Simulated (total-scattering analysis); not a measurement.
# G(r) of liquid Ni

Liquid Ni at 2120 K, in a periodic box of 600 atoms; classical molecular dynamics, EAM universal-3 functions (Foiles, Baskes and Daw, Phys. Rev. B 33, 7983 (1986)). The density is 9.64 g/cm³, the mean pressure 39.9 GPa. All curves are averages over 8.0 ps. How it was made: 600 atoms placed at random at 7.86 g/cm³, melted at 2330 K for 8 ps, cooled at 100 K/ps.

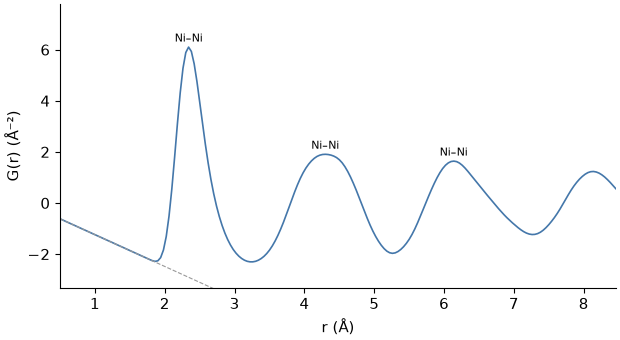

The first peak marks the nearest neighbours, whose g(r) is highest at 2.31 Å; up to the first minimum of g(r), at 3.20 Å, there are 13.2 of them. g(r) is still 0.4 there, so the count depends on where the shell is taken to end. Further peaks are lower, because the order fades with distance. The dashed line is −4πρ₀r, with 0.0989 atoms per Å³; G(r) runs along it at small r, where there are no pairs. The curve includes the broadening of a measurement up to Q = 25 Å⁻¹ with a Lorch window.

Values given without a source come from calculations.

Cost of the run (LAMMPS, dynamics of 12629 steps in all, Ni, 600 atoms): 7.8 s of wall time on 1 thread of Arm Neoverse V2, shared host.
